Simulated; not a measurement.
## Molecular dynamics, with input and output: C₃H₁₁AlO (part 1 of 4)

System: C₃H₁₁AlO, SMILES C[OH+][AlH-]([CH3])[CH3].
Method: RKS BLYP-d4/6-31G*.

The geometry comes from this level: PBE0-D4/def2-TZVP.

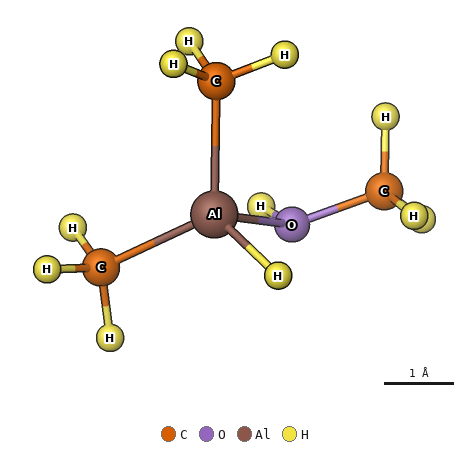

**Figure 1.** The structure as given in the input (ball-and-stick view, seen at a tilt). Sticks mark near contacts. Bond lengths as drawn: Al–C 1.97 to 1.98 Å, Al–H 1.61 Å, Al–O 2.01 Å, C–H 1.09 to 1.10 Å, C–O 1.43 Å and H–O 0.96 Å.

Input
```yaml
crystal:
  periodic: [false, false, false]
  atoms:
    - {symbol: C, position_ang: [0.014908, 2.270348, 0.313208]}
    - {symbol: O, position_ang: [0.033210, 1.165991, -0.597773]}
    - {symbol: Al, position_ang: [0.624986, -0.642862, 0.034844]}
    - {symbol: C, position_ang: [0.346839, -1.626961, -1.651286]}
    - {symbol: C, position_ang: [-0.645434, -0.981682, 1.510000]}
    - {symbol: H, position_ang: [-0.816828, 2.181929, 1.014033]}
    - {symbol: H, position_ang: [0.956786, 2.227415, 0.856497]}
    - {symbol: H, position_ang: [-0.046691, 3.205745, -0.243848]}
    - {symbol: H, position_ang: [-0.767145, 1.146783, -1.131451]}
    - {symbol: H, position_ang: [2.112530, -0.215180, 0.465162]}
    - {symbol: H, position_ang: [-0.700197, -1.630509, -1.977571]}
    - {symbol: H, position_ang: [0.628590, -2.679315, -1.533567]}
    - {symbol: H, position_ang: [0.949696, -1.232505, -2.475584]}
    - {symbol: H, position_ang: [-0.548215, -0.270074, 2.337282]}
    - {symbol: H, position_ang: [-0.473885, -1.974848, 1.940997]}
    - {symbol: H, position_ang: [-1.692050, -0.967077, 1.183457]}
basis:
  gaussian: {orbitals: "6-31G*"}
hamiltonian: {xc: {name: BLYP}, dispersion: d4}
md: {timestep: 0.5 fs, n_steps: 50, ensemble: nve, temperature: 1500, initial_velocities: maxwell_boltzmann, seed: 763}
```

Launched with:
```bash
dft run in.yaml --threads 4 --pin off --events-out ev --progress --plain --max-ram 11315MiB
```

Output
```
Functional definition: BLYP
  name "BLYP"
  cite "Becke, Phys. Rev. A 38, 3098 (1988) doi:10.1103/PhysRevA.38.3098"
  cite "Lee, Yang & Parr, Phys. Rev. B 37, 785 (1988) doi:10.1103/PhysRevB.37.785"
  parameter beta = 0.0042
  parameter a = 0.04918
  parameter b = 0.132
  parameter c = 0.2533
  parameter d = 0.349
  exchange = b88_x(beta = beta)
  correlation = lyp_c(a = a, b = b, c = c, d = d)
1340 factors; their error is unknown
mean field evaluation 1: about -11912.7615 eV, gradient 9.0e1 eV
mean field evaluation 2: about -11887.7771 eV, gradient 1.3e2 eV
mean field evaluation 4: about -11931.1562 eV, gradient 1.0e1 eV
mean field evaluation 8: about -11931.3502 eV, gradient 1.4e-1 eV
mean field evaluation 16: about -11931.2827 eV, gradient 2.0e-4 eV
mean field -11931.28265115 eV, -438.4665501158 hartree, gradient 5.6e-5 eV, S^2 0.000000; 0 other end points of the search recorded, 0 dependent functions left out
the calculation of the forces begins
reference -11931.28301894 eV, -438.4665636319 hartree; 25, 25 occupied and 76, 76 virtual orbitals, 1340 factors
md step     0: t =     0.00 fs  T =  1500.0 K  F+E_penalty+E_count = -11931.89645440 eV  E_kin = 2.714460 eV  conserved = -11929.18199442 eV  (27 SCF iters)
these checks for a lower state are left out or cut short: starts, cluster_reference, orbital_swaps, neighbouring_geometries, increment
1340 factors; their error is unknown
mean field -11931.19918006 eV, -438.4634826098 hartree, gradient 2.4e-5 eV, S^2 0.000000; 0 other end points of the search recorded, 0 dependent functions left out
the calculation of the forces begins
reference -11931.19954926 eV, -438.4634961778 hartree; 25, 25 occupied and 76, 76 virtual orbitals, 1340 factors
md step     1: t =     0.50 fs  T =  1455.2 K  F+E_penalty+E_count = -11931.81368452 eV  E_kin = 2.633321 eV  conserved = -11929.18036334 eV  (28 SCF iters, 3 dispersion substeps)
[... from here on the SCF iterations and repeated set-up lines of each step are left out, up to the last step ...]
md step     2: t =     1.00 fs  T =  1309.5 K  F+E_penalty+E_count = -11931.54493144 eV  E_kin = 2.369777 eV  conserved = -11929.17515458 eV  (31 SCF iters, 3 dispersion substeps)
md step     3: t =     1.50 fs  T =  1106.6 K  F+E_penalty+E_count = -11931.17075615 eV  E_kin = 2.002568 eV  conserved = -11929.16818813 eV  (31 SCF iters, 3 dispersion substeps)
md step     4: t =     2.00 fs  T =   904.2 K  F+E_penalty+E_count = -11930.79853543 eV  E_kin = 1.636207 eV  conserved = -11929.16232814 eV  (30 SCF iters, 3 dispersion substeps)
md step     5: t =     2.50 fs  T =   750.6 K  F+E_penalty+E_count = -11930.51835268 eV  E_kin = 1.358341 eV  conserved = -11929.16001127 eV  (30 SCF iters, 3 dispersion substeps)
md step     6: t =     3.00 fs  T =   666.3 K  F+E_penalty+E_count = -11930.36690335 eV  E_kin = 1.205702 eV  conserved = -11929.16120099 eV  (30 SCF iters, 3 dispersion substeps)
md step     7: t =     3.50 fs  T =   642.9 K  F+E_penalty+E_count = -11930.32721614 eV  E_kin = 1.163477 eV  conserved = -11929.16373889 eV  (30 SCF iters, 3 dispersion substeps)
md step     8: t =     4.00 fs  T =   659.5 K  F+E_penalty+E_count = -11930.35924205 eV  E_kin = 1.193521 eV  conserved = -11929.16572066 eV  (29 SCF iters, 3 dispersion substeps)
md step     9: t =     4.50 fs  T =   697.3 K  F+E_penalty+E_count = -11930.42866600 eV  E_kin = 1.261900 eV  conserved = -11929.16676633 eV  (29 SCF iters, 3 dispersion substeps)
md step    10: t =     5.00 fs  T =   744.5 K  F+E_penalty+E_count = -11930.51468667 eV  E_kin = 1.347214 eV  conserved = -11929.16747230 eV  (29 SCF iters, 3 dispersion substeps)
md step    11: t =     5.50 fs  T =   792.6 K  F+E_penalty+E_count = -11930.60276454 eV  E_kin = 1.434289 eV  conserved = -11929.16847542 eV  (29 SCF iters, 3 dispersion substeps)
md step    12: t =     6.00 fs  T =   832.1 K  F+E_penalty+E_count = -11930.67582574 eV  E_kin = 1.505867 eV  conserved = -11929.16995898 eV  (29 SCF iters, 3 dispersion substeps)
md step    13: t =     6.50 fs  T =   851.2 K  F+E_penalty+E_count = -11930.71189828 eV  E_kin = 1.540310 eV  conserved = -11929.17158865 eV  (29 SCF iters, 3 dispersion substeps)
md step    14: t =     7.00 fs  T =   838.2 K  F+E_penalty+E_count = -11930.68953228 eV  E_kin = 1.516918 eV  conserved = -11929.17261411 eV  (29 SCF iters, 3 dispersion substeps)
md step    15: t =     7.50 fs  T =   788.7 K  F+E_penalty+E_count = -11930.59934275 eV  E_kin = 1.427337 eV  conserved = -11929.17200540 eV  (29 SCF iters, 3 dispersion substeps)
md step    16: t =     8.00 fs  T =   713.0 K  F+E_penalty+E_count = -11930.45904236 eV  E_kin = 1.290212 eV  conserved = -11929.16883023 eV  (29 SCF iters, 3 dispersion substeps)
md step    17: t =     8.50 fs  T =   641.9 K  F+E_penalty+E_count = -11930.32507016 eV  E_kin = 1.161639 eV  conserved = -11929.16343102 eV  (29 SCF iters, 3 dispersion substeps)
md step    18: t =     9.00 fs  T =   621.5 K  F+E_penalty+E_count = -11930.28348896 eV  E_kin = 1.124726 eV  conserved = -11929.15876297 eV  (28 SCF iters, 3 dispersion substeps)
md step    19: t =     9.50 fs  T =   688.2 K  F+E_penalty+E_count = -11930.40437798 eV  E_kin = 1.245406 eV  conserved = -11929.15897175 eV  (29 SCF iters, 3 dispersion substeps)
md step    20: t =    10.00 fs  T =   839.0 K  F+E_penalty+E_count = -11930.68319289 eV  E_kin = 1.518205 eV  conserved = -11929.16498759 eV  (29 SCF iters, 3 dispersion substeps)
md step    21: t =    10.50 fs  T =  1025.3 K  F+E_penalty+E_count = -11931.02857918 eV  E_kin = 1.855407 eV  conserved = -11929.17317219 eV  (29 SCF iters, 3 dispersion substeps)
md step    22: t =    11.00 fs  T =  1179.9 K  F+E_penalty+E_count = -11931.31432127 eV  E_kin = 2.135236 eV  conserved = -11929.17908558 eV  (29 SCF iters, 3 dispersion substeps)
md step    23: t =    11.50 fs  T =  1251.5 K  F+E_penalty+E_count = -11931.44544195 eV  E_kin = 2.264794 eV  conserved = -11929.18064807 eV  (29 SCF iters, 3 dispersion substeps)
md step    24: t =    12.00 fs  T =  1223.7 K  F+E_penalty+E_count = -11931.39252222 eV  E_kin = 2.214511 eV  conserved = -11929.17801139 eV  (29 SCF iters, 3 dispersion substeps)
md step    25: t =    12.50 fs  T =  1115.8 K  F+E_penalty+E_count = -11931.19172349 eV  E_kin = 2.019165 eV  conserved = -11929.17255878 eV  (30 SCF iters, 3 dispersion substeps)
md step    26: t =    13.00 fs  T =   970.8 K  F+E_penalty+E_count = -11930.92344588 eV  E_kin = 1.756813 eV  conserved = -11929.16663263 eV  (31 SCF iters, 3 dispersion substeps)
md step    27: t =    13.50 fs  T =   836.0 K  F+E_penalty+E_count = -11930.67585320 eV  E_kin = 1.512943 eV  conserved = -11929.16290977 eV  (30 SCF iters, 3 dispersion substeps)
md step    28: t =    14.00 fs  T =   741.8 K  F+E_penalty+E_count = -11930.50490965 eV  E_kin = 1.342333 eV  conserved = -11929.16257636 eV  (30 SCF iters, 3 dispersion substeps)
md step    29: t =    14.50 fs  T =   692.0 K  F+E_penalty+E_count = -11930.41663074 eV  E_kin = 1.252254 eV  conserved = -11929.16437627 eV  (30 SCF iters, 3 dispersion substeps)
md step    30: t =    15.00 fs  T =   673.1 K  F+E_penalty+E_count = -11930.38421687 eV  E_kin = 1.218071 eV  conserved = -11929.16614622 eV  (30 SCF iters, 3 dispersion substeps)
md step    31: t =    15.50 fs  T =   670.1 K  F+E_penalty+E_count = -11930.37941047 eV  E_kin = 1.212680 eV  conserved = -11929.16673048 eV  (30 SCF iters, 3 dispersion substeps)
md step    32: t =    16.00 fs  T =   676.6 K  F+E_penalty+E_count = -11930.39069016 eV  E_kin = 1.224363 eV  conserved = -11929.16632691 eV  (30 SCF iters, 3 dispersion substeps)
md step    33: t =    16.50 fs  T =   693.9 K  F+E_penalty+E_count = -11930.42158393 eV  E_kin = 1.255718 eV  conserved = -11929.16586553 eV  (31 SCF iters, 3 dispersion substeps)
md step    34: t =    17.00 fs  T =   724.5 K  F+E_penalty+E_count = -11930.47733954 eV  E_kin = 1.311047 eV  conserved = -11929.16629286 eV  (30 SCF iters, 3 dispersion substeps)
md step    35: t =    17.50 fs  T =   764.2 K  F+E_penalty+E_count = -11930.55090509 eV  E_kin = 1.382950 eV  conserved = -11929.16795542 eV  (30 SCF iters, 3 dispersion substeps)
md step    36: t =    18.00 fs  T =   800.0 K  F+E_penalty+E_count = -11930.61796228 eV  E_kin = 1.447648 eV  conserved = -11929.17031471 eV  (30 SCF iters, 3 dispersion substeps)
md step    37: t =    18.50 fs  T =   814.0 K  F+E_penalty+E_count = -11930.64532327 eV  E_kin = 1.473107 eV  conserved = -11929.17221580 eV  (30 SCF iters, 3 dispersion substeps)
md step    38: t =    19.00 fs  T =   793.7 K  F+E_penalty+E_count = -11930.60871413 eV  E_kin = 1.436332 eV  conserved = -11929.17238247 eV  (29 SCF iters, 3 dispersion substeps)
md step    39: t =    19.50 fs  T =   741.7 K  F+E_penalty+E_count = -11930.51213298 eV  E_kin = 1.342231 eV  conserved = -11929.16990169 eV  (29 SCF iters, 3 dispersion substeps)
md step    40: t =    20.00 fs  T =   682.6 K  F+E_penalty+E_count = -11930.40031057 eV  E_kin = 1.235250 eV  conserved = -11929.16506027 eV  (30 SCF iters, 3 dispersion substeps)
md step    41: t =    20.50 fs  T =   658.1 K  F+E_penalty+E_count = -11930.35131503 eV  E_kin = 1.190925 eV  conserved = -11929.16038991 eV  (30 SCF iters, 3 dispersion substeps)
md step    42: t =    21.00 fs  T =   705.6 K  F+E_penalty+E_count = -11930.43662888 eV  E_kin = 1.276800 eV  conserved = -11929.15982901 eV  (30 SCF iters, 3 dispersion substeps)
md step    43: t =    21.50 fs  T =   828.5 K  F+E_penalty+E_count = -11930.66433585 eV  E_kin = 1.499370 eV  conserved = -11929.16496597 eV  (31 SCF iters, 3 dispersion substeps)
md step    44: t =    22.00 fs  T =   986.3 K  F+E_penalty+E_count = -11930.95764161 eV  E_kin = 1.784780 eV  conserved = -11929.17286175 eV  (29 SCF iters, 3 dispersion substeps)
md step    45: t =    22.50 fs  T =  1115.4 K  F+E_penalty+E_count = -11931.19726837 eV  E_kin = 2.018385 eV  conserved = -11929.17888330 eV  (29 SCF iters, 3 dispersion substeps)
md step    46: t =    23.00 fs  T =  1165.8 K  F+E_penalty+E_count = -11931.28998492 eV  E_kin = 2.109737 eV  conserved = -11929.18024772 eV  (29 SCF iters, 3 dispersion substeps)
md step    47: t =    23.50 fs  T =  1124.9 K  F+E_penalty+E_count = -11931.21244400 eV  E_kin = 2.035631 eV  conserved = -11929.17681348 eV  (30 SCF iters, 3 dispersion substeps)
md step    48: t =    24.00 fs  T =  1018.9 K  F+E_penalty+E_count = -11931.01457441 eV  E_kin = 1.843887 eV  conserved = -11929.17068731 eV  (30 SCF iters, 3 dispersion substeps)
md step    49: t =    24.50 fs  T =   896.3 K  F+E_penalty+E_count = -11930.78731957 eV  E_kin = 1.621935 eV  conserved = -11929.16538496 eV  (30 SCF iters, 3 dispersion substeps)
these checks for a lower state are left out or cut short: starts, cluster_reference, orbital_swaps, neighbouring_geometries, increment
1340 factors; their error is unknown
mean field -11929.99901029 eV, -438.4193771844 hartree, gradient 1.1e-5 eV, S^2 0.000000; 0 other end points of the search recorded, 0 dependent functions left out
the calculation of the forces begins
reference -11929.99938677 eV, -438.4193910200 hartree; 25, 25 occupied and 76, 76 virtual orbitals, 1340 factors
1340 factors; their error is unknown
mean field evaluation 416: about -11930.0465 eV, gradient 2.9e0 eV
mean field -11929.99901029 eV, -438.4193771844 hartree, gradient 1.3e-5 eV, S^2 0.000000; 1 other end points of the search recorded, 0 dependent functions left out
the calculation of the forces begins
reference -11929.99938677 eV, -438.4193910200 hartree; 25, 25 occupied and 76, 76 virtual orbitals, 1340 factors
md step    50: t =    25.00 fs  T =   799.4 K  F+E_penalty+E_count = -11930.61014296 eV  E_kin = 1.446693 eV  conserved = -11929.16344976 eV  (29 SCF iters, 3 dispersion substeps)
```

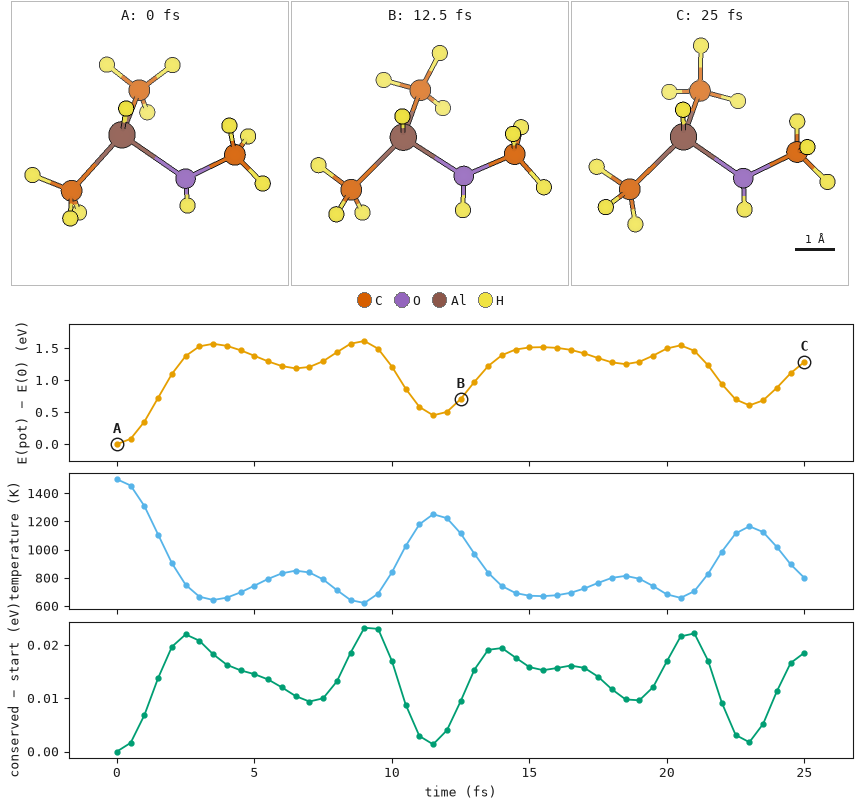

**Figure 2.** Frames of the molecular dynamics (ball-and-stick, seen at a tilt) above the curves, on which the letters mark them. The trajectory kept here has 51 frames over 25 fs. The temperature starts at 1500 K, ranges from 622 to 1500 K and averages 834 K over the second half. The potential energy ends 1.286 eV above its first value. The conserved quantity stays within 0.023 eV. After an unweighted best fit of the last frame on the first, the root-mean-square displacement is 0.57 Å, and H14 has moved furthest (0.94 Å).

```
Total energy: -11930.61051944 eV, -438.4418497312 hartree
Atom 0 at    -0.057690     2.280558     0.406708 Å, force     2.074746     3.719588    -6.511474 eV/Å
Atom 1 at     0.088798     1.119048    -0.607943 Å, force     0.840033     2.171319     1.820715 eV/Å
Atom 2 at     0.651174    -0.577909    -0.006625 Å, force    -0.075758    -1.208222     0.693444 eV/Å
Atom 3 at     0.322155    -1.699741    -1.613983 Å, force     2.656386    -2.122910    -1.253211 eV/Å
Atom 4 at    -0.679158    -0.964707     1.493155 Å, force     1.994268     2.207851     2.117106 eV/Å
Atom 5 at    -0.418813     1.921832     1.252556 Å, force    -1.312532    -1.931924     4.355082 eV/Å
Atom 6 at     0.968953     2.874415     0.418540 Å, force    -1.810222    -1.575271     0.332780 eV/Å
Atom 7 at    -0.820680     3.045630    -0.043908 Å, force     1.048764    -1.328432     0.598410 eV/Å
Atom 8 at    -0.569339     1.165553    -1.290830 Å, force    -1.129244     0.095876    -1.000880 eV/Å
Atom 9 at     2.162111    -0.270244     0.425375 Å, force     0.142380     0.056635     0.010688 eV/Å
Atom 10 at    -0.471605    -1.561094    -2.341962 Å, force    -0.786914     0.219005    -0.095699 eV/Å
Atom 11 at     0.203368    -2.787423    -1.218487 Å, force    -0.079405     1.266885    -0.433658 eV/Å
Atom 12 at     1.281162    -1.858319    -2.378035 Å, force    -1.741756     0.576550     1.772323 eV/Å
Atom 13 at    -0.184731    -1.115208     2.573792 Å, force    -0.719485     0.705259    -1.830600 eV/Å
Atom 14 at    -1.091553    -1.908338     1.354291 Å, force    -1.485381    -2.011614    -0.612888 eV/Å
Atom 15 at    -1.478529    -0.164686     1.597636 Å, force     0.384118    -0.840596     0.037862 eV/Å
Dipole moment:    -0.540616     1.021336    -0.210828 e Å
```

Trajectory as extended XYZ (Å, eV, eV/Å), 49 of the 51 frames kept, from step=0 to step=50
```
16
Properties=species:S:1:pos:R:3:forces:R:3 step=0 time_fs=0.0 energy=-11931.89645 temperature=1500.0
C     0.0149    2.2703    0.3132   -0.0593   0.4142   0.3432
O     0.0332    1.1660   -0.5978    0.7473  -0.3532  -0.1830
Al    0.6250   -0.6429    0.0348    0.1866  -0.1660   0.1132
C     0.3468   -1.6270   -1.6513    0.0234   0.0940   0.1167
C    -0.6454   -0.9817    1.5100    0.1035   0.0461  -0.1261
H    -0.8168    2.1819    1.0140   -0.2646   0.0081   0.2567
H     0.9568    2.2274    0.8565    0.2796  -0.0203   0.1472
H    -0.0467    3.2057   -0.2438   -0.0241   0.3307  -0.1706
H    -0.7671    1.1468   -1.1315   -0.7592  -0.0456  -0.4859
H     2.1125   -0.2152    0.4652    0.1303   0.0336   0.0311
H    -0.7002   -1.6305   -1.9776   -0.3211  -0.0167  -0.1322
H     0.6286   -2.6793   -1.5336    0.0826  -0.3318   0.0159
H     0.9497   -1.2325   -2.4756    0.1770   0.1019  -0.2796
H    -0.5482   -0.2701    2.3373    0.0028   0.2137   0.2696
H    -0.4739   -1.9748    1.9410    0.0345  -0.3062   0.1482
H    -1.6921   -0.9671    1.1835   -0.3393  -0.0024  -0.0646
16
Properties=species:S:1:pos:R:3:forces:R:3 step=1 time_fs=0.5 energy=-11931.81368 temperature=1455.2
C     0.0102    2.2627    0.3125    1.4098   1.3587  -0.3544
O     0.0354    1.1658   -0.5917    0.1542  -0.5401  -0.8438
Al    0.6242   -0.6405    0.0323    0.2039  -0.1298   0.1615
C     0.3459   -1.6289   -1.6495    0.9488   0.0541  -0.4801
C    -0.6480   -0.9841    1.5086    0.0387   1.2494   0.2049
H    -0.7914    2.1712    0.9936   -1.1968  -0.0990   1.1513
H     0.9811    2.2511    0.8441   -0.2796  -0.1226  -0.0698
H    -0.0536    3.2237   -0.2405   -0.0650  -0.2325   0.0409
H    -0.7689    1.1400   -1.1475   -0.1303   0.0068  -0.0402
H     2.1113   -0.2155    0.4499    0.1810   0.0359   0.0648
H    -0.6961   -1.6044   -1.9726   -0.4594  -0.1629  -0.2084
H     0.6330   -2.6987   -1.4946   -0.1499   0.3391  -0.2358
H     0.9722   -1.2196   -2.5038   -0.4307  -0.4276   0.6260
H    -0.5323   -0.2787    2.3759   -0.0994  -0.2099  -0.4325
H    -0.4699   -1.9571    1.9291    0.0157  -1.0281   0.3447
H    -1.6995   -0.9363    1.1797   -0.1412  -0.0915   0.0709
```

Cost: the run behind this (16 atoms in its input) took 68 s of wall time on 4 threads of Arm Neoverse V1. The host was shared with other jobs. The program was a development build.
